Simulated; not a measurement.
# V_C (−2) in a 54-atom cell of SiC (F-43m), part 2 of 2

Aim: the structure, spin and electronic states of V_C in SiC (F-43m) with charge −2. The model is a cell of 54 host atoms with 1 C taken out.

Plane-wave PAW DFT, r2SCAN; relaxation and single points of a defect supercell at fixed charge in a uniform background.

So far: The structure; Relaxation, r2SCAN.

## (2) Relaxation, r2SCAN (continued)

Level of this step: plane-wave PAW DFT, r2SCAN; relaxation of all atoms of a defect supercell at fixed charge in a uniform background; PAW set soft_1.

Relaxation path (22 of 26):

```
step  energy less that of the first step (eV)  largest force component (eV/Å)
   1                                   0.0000                          2.2155
   2                                  -1.5961                          1.2788
   3                                  -2.3175                          0.4702
   5                                  -1.7011                          1.8848
   6                                  -2.3114                          0.7999
   7                                  -2.4351                          0.3244
   8                                  -2.4070                          0.4990
   9                                  -2.4619                          0.1309
  11                                  -2.4394                          0.3322
  12                                  -2.4713                          0.0628
  13                                  -2.4747                          0.0933
  14                                  -2.4781                          0.0639
  15                                  -2.4804                          0.0520
  16                                  -2.4810                          0.0252
  18                                  -2.4832                          0.0700
  19                                  -2.4879                          0.1094
  20                                  -2.5042                          0.3338
  21                                  -2.3750                          1.3442
  22                                  -2.5474                          0.5534
  24                                  -2.6269                          0.0640
  25                                  -2.6279                          0.0408
  26                                  -2.6280                          0.0139
```

Relaxation steps 5, 6, 8, 11, 21 were tried and not accepted.

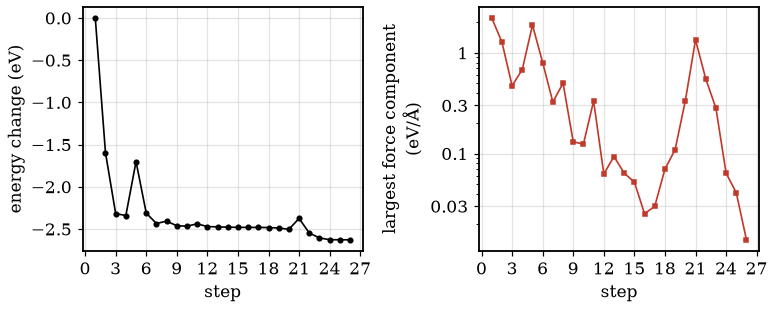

Energy and largest force along the relaxation.

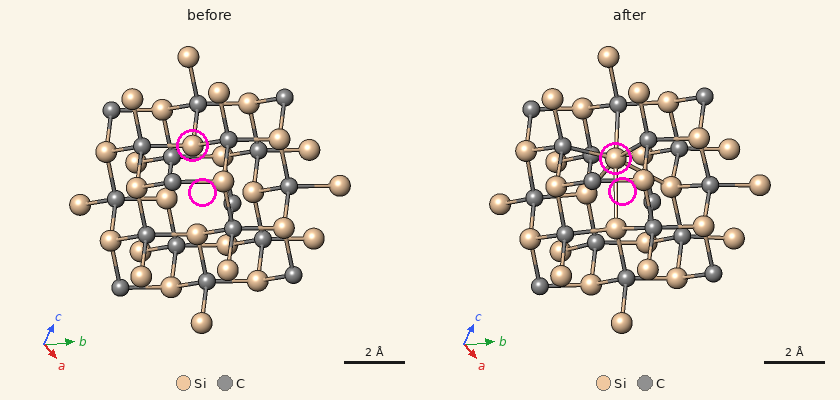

Before and after: the atoms that start within 5 Å of the centre. Si28, which moves most, is ringed if it is among them. A ring with no atom in it marks the empty centre.

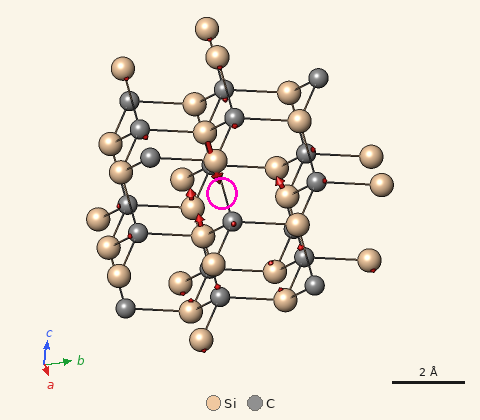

Displacements in the relaxation from the typed sites near the centre, exaggerated, the mean shift taken out; the longest in the cell stands for 0.54 Å. A ring marks the centre wherever it is empty.

The atoms that moved most (Å, from the sites as typed, ahead of the random displacement, the mean shift of all atoms taken out):

```
atom      dx      dy      dz  length
Si28  -0.311  -0.312   0.319   0.544
Si32   0.066   0.101  -0.112   0.165
Si44   0.101   0.065  -0.112   0.164
Si27   0.104   0.105  -0.055   0.157
 C31   0.038   0.044  -0.046   0.074
 C43   0.044   0.038  -0.046   0.073
 C26   0.041   0.041  -0.035   0.068
 C29  -0.042  -0.042   0.015   0.062
```

The largest force component ends at 0.0139 eV/Å, within the tolerance of 0.02 eV/Å. The energy fell by 2.63 eV, counted from the randomly displaced start.

The atoms nearest to the centre after the run:

```
atom  distance (Å)
Si28         1.288
Si44         1.745
Si32         1.750
Si27         1.750
 C43         2.921
 C31         2.923
 C29         2.928
 C26         2.931
 C24         2.932
 C12         2.934
```

Among the atoms that came to bonding distance: Si27–Si28 2.43 Å (from 2.99); Si32–Si28 2.42 Å (from 2.99); Si44–Si28 2.42 Å (from 2.99).

## (3) Levels and charges at this geometry

This run also reports how far each state near the gap is spread.

Input file qm2.point/input.yaml:

```yaml
crystal:
  checkpoint: "../qm2.relax.run"
  host: checkpoint
total_charge: -2
basis:
  ecutwfc: 500
  xc_grid: 2
hamiltonian:
  xc: r2scan
  pseudopotentials: { kind: paw, paw: { folder: soft_1 } }
kpoints:
  mp_grid: { grid: [2, 2, 2], shift: [0.5, 0.5, 0.5] }
scf:
  occupations: { method: fixed }
  max_iter: 60
output:
  forces: true
  eigenvalues: true
  charged_corrections:
    epsilon: 7.06
    static_epsilon: 10.43
    defect_position: [0.416667, 0.416667, 0.416667]
  eigenstates: { localisation: true }
  populations: true
checkpoint:
  read: "../qm2.relax.run"
  write: "../qm2.point.run"
  compress: false
  write_wavefunctions: false
  write_every: 100000
```

Started as:

```
dft run input.yaml --threads 4 --pin off --max-ram 7536MiB --backend cpu --events-out ev --progress --plain --runs-dir out
```

Numbers of over 12 decimals in the logs are rounded to 6 here.

What it wrote:

```text
[...]
crystal.checkpoint: the structure is that of <dir>, a `relax` run, at its step 26: its result, under r2scan at a charge of -2 e; 53 atoms read, 0 with a starting moment; crystal.structure_sha256 for this input is
[...]
Crystal: 53 atoms, lattice volume = 509.401 Å³
Basis set: ecut = 500 eV, 12939 PW (Γ), exchange–correlation on 144×144×144 points (8 copies of the dense FFT grid, shifted against one another)
Bands: 160, of which v1, the nominal top of the filled ones, is band 107 counted from 1 (106 counted from 0)
Symmetry: 1 space group operations
[...]
k-points: 4 of 8 (time reversal used)
[...]
SCF iter   1: F=—  HF=-23781.146426 eV  |F-HF|=—  |Δ(HF+E_count)|=         —  Δρ=4.85e-7  dr2=1.02e-9  dr2_τ=9.03e-11  ethr=1.51e-12  ⟨swp⟩=3.0  Hψ=1496  notcnv=0
[...]
SCF iter   2: F=-23781.146426 eV  HF=-23781.146426 eV  |F-HF|=2.98e-10  |Δ(HF+E_count)|=  4.58e-10  Δρ=2.99e-7  dr2=3.61e-10  dr2_τ=7.37e-12  ethr=1.00e-12  ⟨swp⟩=2.0  Hψ=1084  notcnv=0
SCF 1 converged in 2 iterations: F = -23781.146426 eV  dr2 = 3.61e-10
[...]
SCF converged after 2 iterations
Free energy (F): -23781.146426 eV
[...]
Internal energy: -23781.146426 eV  (E = F + TS)
E sigma→0 (E₀):  -23781.146426 eV
Fermi energy:    12.426668 eV
[...]
--- Forces (eV/Å), atoms counted from 1 ---
  atom   1  Si     0.00206861    -0.00073649     0.00058100
  atom   2  C     -0.00311756     0.00022445    -0.00512945
  [... 9 atoms left out ...]
  atom  12  C      0.00544877    -0.00452545    -0.00488614
  [... 11 atoms left out ...]
  atom  24  C     -0.00685847    -0.00280972     0.00131682
  [... 1 atom left out ...]
  atom  26  C     -0.00816611    -0.00118711    -0.01390487
  atom  27  Si     0.00925211    -0.00670275     0.00695697
  atom  28  Si    -0.00203077     0.00319347     0.00509090
  atom  29  C     -0.00093029    -0.00371534     0.00518184
  [... 1 atom left out ...]
  atom  31  C      0.00273489    -0.00571794     0.00373819
  atom  32  Si    -0.00658261    -0.00156026    -0.01093688
  [... 10 atoms left out ...]
  atom  43  C     -0.00288919     0.00478712     0.00091541
  atom  44  Si     0.00348901     0.00073985    -0.00358680
  [... 9 atoms left out ...]
  max |Σ_I F_I| component: 3.31e-3 eV/Å
--- Charged-cell corrections in eV (Makov–Payne, q = -2.000 e, ε = 7.060 of the electrons, 10.430 with the ions) ---
[...]
E_corr1          = +1.475243  (monopole, q²α_M/2εL)
  F Makov-Payne    = n/a  (the rows are of the electrons' constant alone; dft place-levels tells what screens the charge)
[...]
--- Band table (eV) ---
[...]
[... further k-points left out ...]
--- Löwdin populations: 53 sites ---
  site symbol       q [e]
     0     Si      2.9144
     1      C      5.0421
  [... 9 atoms left out ...]
    11      C      5.0309
  [... 11 atoms left out ...]
    23      C      5.0308
  [... 1 atom left out ...]
    25      C      4.9959
    26     Si      3.3617
    27     Si      3.4207
    28      C      5.0325
  [... 1 atom left out ...]
    30      C      4.9937
    31     Si      3.3643
  [... 10 atoms left out ...]
    42      C      4.9937
    43     Si      3.3648
  [... 9 atoms left out ...]
  spilling = 0.011317 (of n_electrons = 214.000000)
```

Wall time 7.7 s (4 threads of Intel Xeon 6975P-C (Granite Rapids), shared host); peak memory 2.2 GiB; 29 s of CPU time.

From eigenstates.tsv, first k-point; energies on the run's zero. The participation number counts the atoms that a state is spread over, of 53; bands count from 0.

```
spin  band  energy (eV)  occupation  participation  largest share on  share
both   101        9.795        2.00           30.9               C29   0.09
both   102        9.874        2.00           22.8               C24   0.10
both   103       10.152        2.00           36.1               C49   0.04
both   104       10.174        2.00           32.3               C29   0.05
both   105       11.939        2.00           11.4              Si27   0.20
both   106       12.427        2.00           11.2              Si44   0.15
both   107       13.252        0.00           48.0              Si27   0.04
both   108       13.259        0.00           47.2              Si27   0.05
both   109       13.452        0.00           48.4               Si1   0.03
both   110       13.794        0.00           25.0              Si28   0.10
both   111       14.059        0.00           50.2              Si32   0.03
```

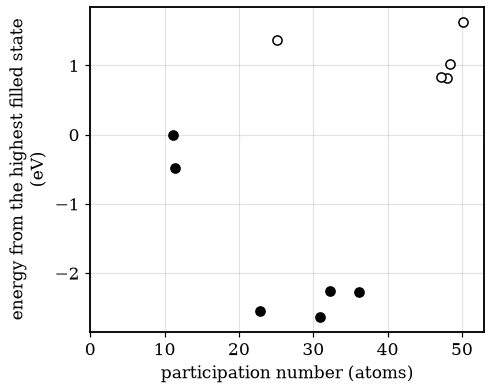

States next to the filling edge at the first k-point: energy against spread. Filled marks are occupied, open marks empty.

Under r2SCAN at the first k-point of a 2×2×2 shifted mesh, the highest filled state is spread over 11 of 53 atoms, and the lowest empty one, 0.82 eV above it, is spread over 48 of 53 atoms.

Löwdin populations of the atoms near the centre, and their excess over far atoms of the same element, which can also hold differences between inequivalent host sites (the log counts sites from 0):

```
atom  distance from the centre (Å)  electrons  excess
Si28                          1.29      3.421   0.503
Si44                          1.75      3.365   0.447
Si32                          1.75      3.364   0.447
Si27                          1.75      3.362   0.444
 C43                          2.92      4.994  -0.051
 C31                          2.92      4.994  -0.051
 C29                          2.93      5.033  -0.012
 C26                          2.93      4.996  -0.048
```

From the caveats of place-levels on the r2SCAN run of this state at a 2×2×2 shifted mesh, each cut to its opening words:

- charge −2: it parts from the run at its places by a charge that spreads by about 1.3 Å along one vector (1.3 Å or more is wide), by its potential at epsilon 7.06, taken [...]
- charge −2: a band-filling correction moves a carrier to the host's band edge, which changes its energy by -1.139 eV
- charge −2: its alignment with the host at atomic sites is doubtful: the mean over the far sites moves by +0.1233 eV from their farther parts to their nearer, more than [...]

## (4) Results

```yaml
charge: −2
total_moment: none, the run has no spin polarisation
energy_gained_in_the_first_finished_relaxation_of_this_state_as_set_up: 2.63 eV, from the randomly displaced start
largest_displacement_from_the_ideal_sites: 0.54 Å
atoms_nearest_to_the_centre: Si 1.29, Si 1.75, Si 1.75, Si 1.75, C 2.92, C 2.92, C 2.93, C 2.93, C 2.93, C 2.93 Å
highest_filled_state_at_the_first_k_point: spread over 11 of 53 atoms
lowest_empty_state_at_the_first_k_point: 0.82 eV above it, spread over 48 of 53 atoms
```

What this shows: At charge −2 the cell relaxes by 2.63 eV from its start (a figure that depends in part on that start) in its first finished relaxation; after the last one (r2SCAN) atoms stand up to 0.54 Å from the ideal sites; at the first k-point the highest filled state is spread over 11 of 53 atoms and the lowest empty one lies 0.82 eV above it. place-levels (r2SCAN) holds charge −2 at 0 μB (lowest) and 2 μB (0.11 eV over the lowest), and puts (−1/−2) at 1.91 eV (with band filling) (no change of the lowest state) above the valence top, with a gap of 1.64 eV. The energy fell by 2.628 eV from the randomly displaced start; against the sites as typed, Si28 ends farthest off, by 0.54 Å, once the mean shift is taken out. Against a neutral run at the same places, place-levels reads the difference in charge as wide (1.29 Å where it is widest against the cell, wide from 1.27 Å); the carrier so read can be that of either run. Under r2SCAN at a 2×2×2 shifted mesh, the place-levels run that reads this state adds a band-filling term of -1.14 eV, which it does where it finds carriers beyond a band edge of the host. What this leaves open: the images are only 9.0 Å apart; r2SCAN makes the gap too small and tends to spread out bound carriers.

[Logs are printed without paths, hosts, clocks, repeated set-up lines and the standing remarks that a program may print on its own settings, such as how far it seeks lower states.]

[Hosts, paths, dates, database ids (printed as entryN), source tags and the programs' standing remarks are cut or masked in the printed files.]

[A defect's name tells the site on which it was built; relaxed atoms can leave that site.]

[For some hosts the program warned that the k-mesh of the response run may be too coarse for force constants and the static dielectric constant; such warnings are not shown here.]
